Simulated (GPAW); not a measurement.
**Cu3AsS4: density, localisation and related maps**

```cif
data_structure
_symmetry_space_group_name_H-M 'P 1'
_symmetry_Int_Tables_number 1
_cell_length_a 5.2592
_cell_length_b 5.2592
_cell_length_c 5.2592
_cell_angle_alpha 90.000
_cell_angle_beta 90.000
_cell_angle_gamma 90.000
_cell_volume 145.47
loop_
_atom_site_label
_atom_site_type_symbol
_atom_site_fract_x
_atom_site_fract_y
_atom_site_fract_z
_atom_site_occupancy
As1 As 0.00000 0.00000 0.00000 1
Cu1 Cu 0.50000 0.00000 0.50000 1
Cu2 Cu 0.50000 0.50000 0.00000 1
Cu3 Cu 0.00000 0.50000 0.50000 1
S1 S 0.25268 0.25268 0.25268 1
S2 S 0.74732 0.25268 0.74732 1
S3 S 0.74732 0.74732 0.25268 1
S4 S 0.25268 0.74732 0.74732 1
```

Space group P-43m; a structure from a database of computed crystals, not necessarily the ambient phase.

Computed with GPAW Kohn-Sham DFT of a periodic cell, vdW-DF, GPAW PAW data sets (gpaw-data 1.2.1) in GPAW.

Core electrons are frozen (PAW), and the valence fields are smoothed inside the atomic spheres.

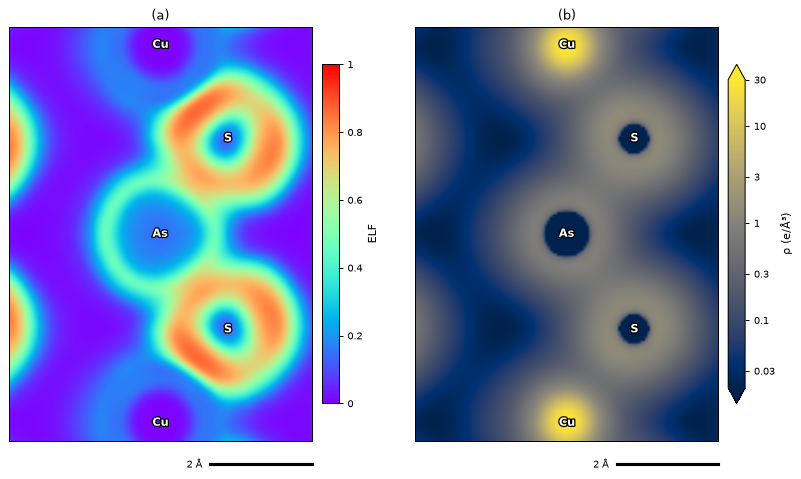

Figure 1. (a) ELF; (b) valence electron density on the (11̄0) plane of the conventional cell.

What do the fields say about this system?

Answer. The section cuts through As, Cu and S sites.
Cu–S (2.27 Å): ρ is about 0.55 e/Å³ halfway; the ELF peaks at about 0.85 in the valence shell of S, 0.8 Å from its nucleus, and is about 0.45 at the midpoint.
As–S (2.30 Å): the density is about 0.67 e/Å³ at the midpoint; the ELF peaks at about 0.80 between the atoms (localised, covalent bonding).
Between the atoms the lowest density in this plane is 0.02 e/Å³.

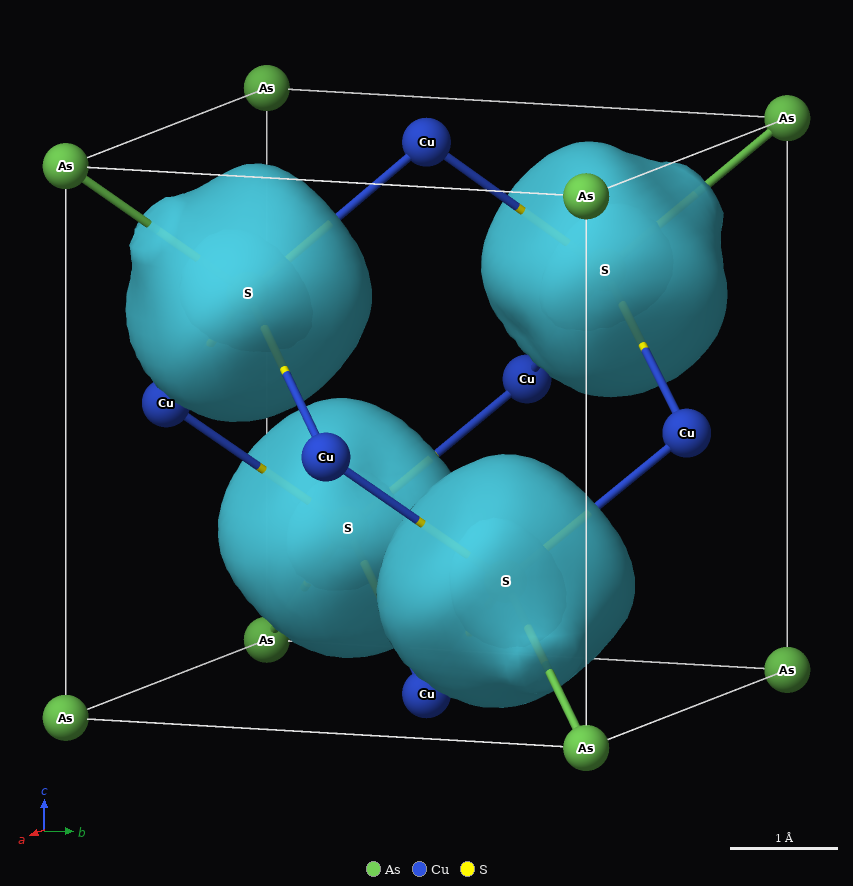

Figure 2. Isosurface of the ELF at 0.65 (cyan), seen slightly off an axis. Core shells and regions of very low density are left out. Sticks mark near contacts.

Where are the electrons localised?

Answer. The ELF exceeds this value in four regions on S in which the atom's valence shell and bonds are merged, counted in one cell of 8 atoms. Regions shared between cells count once.

Run time: the GPAW run behind this (8 atoms in its input) needed 29 s on one thread of Arm Neoverse V1. The host was shared with other jobs, which can slow a run.
